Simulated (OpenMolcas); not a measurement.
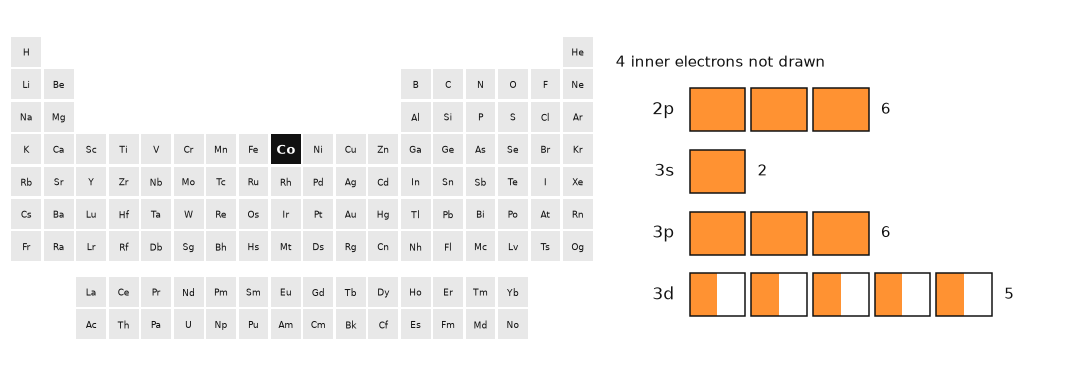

Left, the place of cobalt in the periodic table; right, the outer shells of the leading configuration of the lowest level: a box for each of the 2l + 1 orbitals, shaded by the share of the shell that is filled, with the electron count at the right.

**Multiconfigurational calculation: Co⁴⁺ (part 1 of 2)**

Co⁴⁺, among 4 point charges of −1 e at 1.72 Å, square (D4h), whose field is part of the energies. Computed at this level: state-averaged CASSCF, active space 5 electrons in the shell 3d, basis ANO-RCC-VDZP, DKH2 scalar Hamiltonian, spin-orbit coupling by RASSI with atomic mean-field integrals (OpenMolcas).

### The input
```
&GATEWAY
Coord
1

Co 0.0 0.0 0.0
Basis=ANO-RCC-VDZP
Group=XYZ
NoMove
AngMom=0.0 0.0 0.0
AMFI
XField
2 Angstrom 0
1.720000 0.000000 0.000000 -1.000000
0.000000 1.720000 0.000000 -1.000000
&SEWARD
&RASSCF
FileOrb=start.orb
Symmetry=1
Spin=6
nActEl=5 0 0
Inactive=3 6
Ras2=5 0
CIRoot=1 1 1
SDav=1
CIMx=300
Iter=120 100
PrWF=0.3
OrbListing=Nothing
MaxOrb=0
>>> COPY $Project.JobIph JOB001
&RASSCF
FileOrb=start.orb
Symmetry=1
Spin=4
nActEl=5 0 0
Inactive=3 6
Ras2=5 0
CIRoot=24 24 1
SDav=24
CIMx=300
Iter=120 100
PrWF=0.3
OrbListing=Nothing
MaxOrb=0
>>> COPY $Project.JobIph JOB002
&RASSCF
FileOrb=start.orb
Symmetry=1
Spin=2
nActEl=5 0 0
Inactive=3 6
Ras2=5 0
CIRoot=75 75 1
SDav=75
CIMx=300
Iter=120 100
PrWF=0.3
OrbListing=Nothing
MaxOrb=0
>>> COPY $Project.JobIph JOB003
&RASSI
NrOfJobIphs=3 1 24 75
1
1 2 3 4 5 6 7 8 9 10 11 12 13 14 15 16 17 18 19 20 21 22 23 24
1 2 3 4 5 6 7 8 9 10 11 12 13 14 15 16 17 18 19 20 21 22 23 24 25 26 27
28 29 30 31 32 33 34 35 36 37 38 39 40 41 42 43 44 45 46 47 48 49 50 51
52 53 54 55 56 57 58 59 60 61 62 63 64 65 66 67 68 69 70 71 72 73 74 75
IphNames
JOB001
JOB002
JOB003
EJob
SpinOrbit
DIPRint=1.0
SOCoupling=1000.0
Subsets=2
Property=9
'ANGMOM' 1 'ANGMOM' 2 'ANGMOM' 3 'MLTPL  1' 1 'MLTPL  1' 2 'MLTPL  1' 3
'AMFI' 1 'AMFI' 2 'AMFI' 3
SOProperty=3
'ANGMOM' 1 'ANGMOM' 2 'ANGMOM' 3
```

The file start.orb holds starting orbitals from an earlier step. A driver script formed the levels outside the program, from RASSI's spin-orbit matrix and the active-space energies, averaged over the components of each term or state.

### Output (extracts)
```
--- SEWARD ---
Basis set label: CO.ANO-RCC...5S4P2D1F.

      Electronic valence basis set:
      ------------------
      Associated Effective Charge  27.000000 au
      Associated Actual Charge     27.000000 au
      Nuclear Model: Point charge

      Shell  nPrim  nBasis  Cartesian Spherical Contaminant
         s      21       5        X
         p      15       4        X
         d      10       2                 X
         f       6       1                 X
                  Relativistic Douglas-Kroll-Hess integrals:
                    - DKH order of Hamiltonian: 2
                    - DKH order of Properties : 0
                  Atomic mean-field integrals
--- RASSCF ---
Wave function specifications:
      -----------------------------

      Number of closed shell electrons          18
      Number of electrons in active shells       5
      Max number of holes in RAS1 space          0
      Max nr of electrons in RAS3 space          0
      Number of inactive orbitals                9
      Number of active orbitals                  5
      Number of secondary orbitals              20
      Spin quantum number                      2.5
      State symmetry                             1
Orbital specifications:
      -----------------------

      Symmetry species                           1   2
                                                ag  au
      Frozen orbitals                            0   0
      Inactive orbitals                          3   6
      Active orbitals                            5   0
      RAS1 orbitals                              0   0
      RAS2 orbitals                              5   0
      RAS3 orbitals                              0   0
      Secondary orbitals                         7  13
      Deleted orbitals                           0   0
      Number of basis functions                 15  19
      Number of CSFs                             1
      Number of root(s) required                 1
      Iter CI   SX   CI       RASSCF       Energy    max ROT     max BLB   max BLB  Level Ln srch  Step   QN
          iter iter root      energy       change     param      element    value   shift minimum  type update
 Nr of preliminary CI iterations:   1
      Total energies have been shifted. Add                -1000.00 au
        1   1    6    1  -392.19373092    0.00E+00  -2.29E-01*   5  11 2 -7.31E-01*  0.00   0.00    SX    NO
        2   1    6    1  -392.92949503   -7.36E-01* -2.82E-02    6  12 2  3.28E-01*  0.00   0.00    SX    NO
        3   1    6    1  -392.95469608   -2.52E-02* -2.51E-02    5  11 2 -5.66E-02*  0.00   0.00    SX    NO
        4   1    6    1  -392.95804191   -3.35E-03* -1.18E-02    6  12 2  4.07E-02*  0.00   0.00    SX    NO
        5   1    5    1  -392.95886420   -8.22E-04*  4.11E-03    5  11 2 -1.99E-02*  0.00   0.65    QN   YES
        6   1    4    1  -392.95918648   -3.22E-04* -1.29E-04    6  13 1  3.29E-04*  0.00   1.03    QN   YES
        7   1    3    1  -392.95918670   -2.16E-07*  1.28E-05    6  12 2  2.32E-05   0.00   1.00    QN   YES
        8   1    3    1  -392.95918670   -3.25E-10   3.68E-06    6  10 1 -5.83E-06   0.00   0.86    QN   YES
      Convergence after  8 iterations
        9   1    3    1  -392.95918670   -2.71E-11   3.68E-06    5  11 2 -4.24E-07   0.00   0.86    QN   YES
      Natural orbitals and occupation numbers for root  1
      sym 1:   1.000000   1.000000   1.000000   1.000000   1.000000
::    RASSCF root number  1 Total energy:  -1392.95918670
--- RASSCF ---
Wave function specifications:
      -----------------------------

      Number of closed shell electrons          18
      Number of electrons in active shells       5
      Max number of holes in RAS1 space          0
      Max nr of electrons in RAS3 space          0
      Number of inactive orbitals                9
      Number of active orbitals                  5
      Number of secondary orbitals              20
      Spin quantum number                      1.5
      State symmetry                             1
Orbital specifications:
      -----------------------

      Symmetry species                           1   2
                                                ag  au
      Frozen orbitals                            0   0
      Inactive orbitals                          3   6
      Active orbitals                            5   0
      RAS1 orbitals                              0   0
      RAS2 orbitals                              5   0
      RAS3 orbitals                              0   0
      Secondary orbitals                         7  13
      Deleted orbitals                           0   0
      Number of basis functions                 15  19
      Number of CSFs                            24
      Number of root(s) required                24
      Iter CI   SX   CI       RASSCF       Energy    max ROT     max BLB   max BLB  Level Ln srch  Step   QN
          iter iter root      energy       change     param      element    value   shift minimum  type update
 Nr of preliminary CI iterations:   1
      Total energies have been shifted. Add                -1000.00 au
        1   1    5    0  -392.71426878    0.00E+00   1.39E-02    4  11 1 -2.54E-02*  0.00   0.00    SX    NO
        2   1    5    0  -392.71538632   -1.12E-03* -4.97E-03    6  10 2 -2.05E-02*  0.00   0.00    SX    NO
        3   1    5    0  -392.71555738   -1.71E-04* -2.84E-03    5  11 2  8.63E-03*  0.00   0.00    SX    NO
        4   1    5    0  -392.71560213   -4.48E-05* -1.46E-03    6  10 2 -4.73E-03*  0.00   0.00    SX    NO
        5   1    5    0  -392.71561445   -1.23E-05* -5.04E-04    6  10 2  2.46E-03*  0.00   0.66    QN   YES
        6   1    3    0  -392.71561909   -4.64E-06*  8.72E-07    5  11 2  3.44E-06   0.00   1.00    QN   YES
        7   1    2    0  -392.71561909   -1.21E-11  -1.92E-07    6  10 1 -2.40E-07   0.00   0.99    QN   YES
      Convergence after  7 iterations
        8   1    2    0  -392.71561909    2.50E-12  -1.92E-07    6  10 1  7.23E-08   0.00   0.99    QN   YES
      Natural orbitals and occupation numbers for root  1
      sym 1:   0.921696   1.068258   1.010114   1.349957   0.649975
      Natural orbitals and occupation numbers for root  2
      sym 1:   0.921696   1.349957   1.010114   1.068258   0.649975
      Natural orbitals and occupation numbers for root  3
      sym 1:   1.000000   1.000000   1.264138   1.000000   0.735862
::    RASSCF root number  1 Total energy:  -1392.77223366
::    RASSCF root number  2 Total energy:  -1392.77223366
::    RASSCF root number  3 Total energy:  -1392.77148915
::    RASSCF root number  4 Total energy:  -1392.76968047
::    RASSCF root number  5 Total energy:  -1392.76879706
::    RASSCF root number  6 Total energy:  -1392.76879706
::    RASSCF root number  7 Total energy:  -1392.76788246
::    RASSCF root number  8 Total energy:  -1392.76787470
::    RASSCF root number  9 Total energy:  -1392.76536576
::    RASSCF root number 10 Total energy:  -1392.74701914
::    RASSCF root number 11 Total energy:  -1392.74701914
::    RASSCF root number 12 Total energy:  -1392.73337517
::    RASSCF root number 13 Total energy:  -1392.72858112
::    RASSCF root number 14 Total energy:  -1392.72621850
::    RASSCF root number 15 Total energy:  -1392.71838837
::    RASSCF root number 16 Total energy:  -1392.71308816
::    RASSCF root number 17 Total energy:  -1392.71308816
::    RASSCF root number 18 Total energy:  -1392.63789468
::    RASSCF root number 19 Total energy:  -1392.63478035
::    RASSCF root number 20 Total energy:  -1392.63478035
::    RASSCF root number 21 Total energy:  -1392.63166702
::    RASSCF root number 22 Total energy:  -1392.62973945
::    RASSCF root number 23 Total energy:  -1392.62973945
::    RASSCF root number 24 Total energy:  -1392.62512513
--- RASSCF ---
Wave function specifications:
      -----------------------------

      Number of closed shell electrons          18
      Number of electrons in active shells       5
      Max number of holes in RAS1 space          0
      Max nr of electrons in RAS3 space          0
      Number of inactive orbitals                9
      Number of active orbitals                  5
      Number of secondary orbitals              20
      Spin quantum number                      0.5
      State symmetry                             1
Orbital specifications:
      -----------------------

      Symmetry species                           1   2
                                                ag  au
      Frozen orbitals                            0   0
      Inactive orbitals                          3   6
      Active orbitals                            5   0
      RAS1 orbitals                              0   0
      RAS2 orbitals                              5   0
      RAS3 orbitals                              0   0
      Secondary orbitals                         7  13
      Deleted orbitals                           0   0
      Number of basis functions                 15  19
      Number of CSFs                            75
      Number of root(s) required                75
      Iter CI   SX   CI       RASSCF       Energy    max ROT     max BLB   max BLB  Level Ln srch  Step   QN
          iter iter root      energy       change     param      element    value   shift minimum  type update
 Nr of preliminary CI iterations:   1
      Total energies have been shifted. Add                -1000.00 au
        1   1    5    0  -392.57029486    0.00E+00  -8.34E-03    6  13 1 -1.52E-02*  0.00   0.00    SX    NO
        2   1    5    0  -392.57070589   -4.11E-04* -2.98E-03    6  10 2 -1.25E-02*  0.00   0.00    SX    NO
        3   1    5    0  -392.57076788   -6.20E-05* -1.71E-03    6  10 2  5.19E-03*  0.00   0.00    SX    NO
        4   1    5    0  -392.57078407   -1.62E-05* -8.76E-04    6  10 2 -2.86E-03*  0.00   0.00    SX    NO
        5   1    5    0  -392.57078850   -4.43E-06* -3.02E-04    6  10 2  1.48E-03*  0.00   0.66    QN   YES
        6   1    2    0  -392.57079016   -1.66E-06* -4.00E-07    7  14 1 -1.01E-06   0.00   1.00    QN   YES
        7   1    2    0  -392.57079016   -2.96E-12   1.14E-07    6   9 1 -1.13E-07   0.00   1.01    QN   YES
      Convergence after  7 iterations
        8   1    2    0  -392.57079016   -9.09E-13   1.14E-07    6  10 1  2.82E-08   0.00   1.01    QN   YES
      Natural orbitals and occupation numbers for root  1
      sym 1:   1.060794   1.242006   0.821014   1.242006   0.634181
      Natural orbitals and occupation numbers for root  2
      sym 1:   1.078760   1.283682   0.942528   1.047313   0.647717
      Natural orbitals and occupation numbers for root  3
      sym 1:   1.078760   1.047313   0.942528   1.283682   0.647717
::    RASSCF root number  1 Total energy:  -1392.68982929
::    RASSCF root number  2 Total energy:  -1392.68937033
::    RASSCF root number  3 Total energy:  -1392.68937033
::    RASSCF root number  4 Total energy:  -1392.68844473
::    RASSCF root number  5 Total energy:  -1392.68809017
::    RASSCF root number  6 Total energy:  -1392.68774083
::    RASSCF root number  7 Total energy:  -1392.68773525
::    RASSCF root number  8 Total energy:  -1392.68773525
::    RASSCF root number  9 Total energy:  -1392.68671396
::    RASSCF root number 10 Total energy:  -1392.68608154
::    RASSCF root number 11 Total energy:  -1392.68608154
::    RASSCF root number 12 Total energy:  -1392.68579227
::    RASSCF root number 13 Total energy:  -1392.68578096
::    RASSCF root number 14 Total energy:  -1392.65931392
::    RASSCF root number 15 Total energy:  -1392.65450320
::    RASSCF root number 16 Total energy:  -1392.65450320
::    RASSCF root number 17 Total energy:  -1392.65196100
::    RASSCF root number 18 Total energy:  -1392.65143717
::    RASSCF root number 19 Total energy:  -1392.64798127
::    RASSCF root number 20 Total energy:  -1392.64727024
::    RASSCF root number 21 Total energy:  -1392.64727024
::    RASSCF root number 22 Total energy:  -1392.64445835
::    RASSCF root number 23 Total energy:  -1392.64445835
::    RASSCF root number 24 Total energy:  -1392.63993747
::    RASSCF root number 25 Total energy:  -1392.63736408
::    RASSCF root number 26 Total energy:  -1392.63587334
::    RASSCF root number 27 Total energy:  -1392.63544297
::    RASSCF root number 28 Total energy:  -1392.63539131
::    RASSCF root number 29 Total energy:  -1392.63539131
::    RASSCF root number 30 Total energy:  -1392.63393358
--- RASSI ---
SPIN-FREE ENERGIES:
  (Shifted by EMIN (a.u.) =      -1392.9591866973)

 SF State       Relative EMIN(au)   Rel lowest level(eV)    D:o, cm**(-1)      L_eff

     1             0.0000000000        0.0000000000              0.0000         0.0
     2             0.1869530333        5.0872512000          41031.4481         3.9
     3             0.1869530333        5.0872512000          41031.4481         3.9
     4             0.1876975438        5.1075103606          41194.8492         4.0
     5             0.1895062227        5.1567270214          41591.8084         4.0
     6             0.1903896334        5.1807658526          41785.6946         4.0
     7             0.1903896334        5.1807658526          41785.6946         4.0
     8             0.1913042388        5.2056535314          41986.4273         4.0
     9             0.1913119971        5.2058646467          41988.1300         3.9
    10             0.1938209348        5.2741363192          42538.7782         4.0
    11             0.2121675594        5.7733734089          46565.3969         1.5
    12             0.2121675594        5.7733734089          46565.3969         1.5
    13             0.2258115225        6.1446445584          49559.9007         1.4
    14             0.2306055740        6.2750973455          50612.0734         2.1
    15             0.2329681973        6.3393876006          51130.6092         2.1
    16             0.2407983311        6.5524563948          52849.1249         2.0
    17             0.2460985414        6.6966824633          54012.3866         1.8
    18             0.2460985414        6.6966824633          54012.3866         1.8
    26             0.2693574024        7.3295883162          59117.1166         5.9
    27             0.2698163706        7.3420774770          59217.8485         5.9
    28             0.2698163706        7.3420774770          59217.8485         5.9
    29             0.2707419665        7.3672642243          59420.9933         6.0
    30             0.2710965313        7.3769124235          59498.8113         5.9
    31             0.2714458649        7.3864182753          59575.4811         6.0
    32             0.2714514506        7.3865702706          59576.7071         6.0
    33             0.2714514506        7.3865702706          59576.7071         6.0
    34             0.2724727360        7.4143608601          59800.8533         6.0
    35             0.2731051548        7.4315698533          59939.6532         6.0
    36             0.2731051548        7.4315698533          59939.6532         6.0
    37             0.2733944276        7.4394413674          60003.1412         6.0
    38             0.2734057348        7.4397490509          60005.6229         6.0
    39             0.2998727798        8.1599540370          65814.4678         2.6
    40             0.3046834996        8.2908603892          66870.2987         2.5
    41             0.3046834996        8.2908603892          66870.2987         2.5
    42             0.3072256949        8.3600370477          67428.2461         2.3
    43             0.3077495303        8.3742913349          67543.2147         2.4
    44             0.3112054289        8.4683311275          68301.6968         3.2
    45             0.3119164554        8.4876791445          68457.7491         3.3
    46             0.3119164554        8.4876791445          68457.7491         3.3
    47             0.3147283460        8.5641945844          69074.8877         3.0
Eigenvalues of complex Hamiltonian:
   -----------------------------------
  (Shifted by EMIN (a.u.) =      -1392.9591866973)

 SO State       Relative EMIN(au)   Rel lowest level(eV)    D:o, cm**(-1)     J-value
```

(Continued in part 2.) Outcome of the run: converged.

The OpenMolcas run behind this took 24 s (wall time) on one thread (processor not recorded).
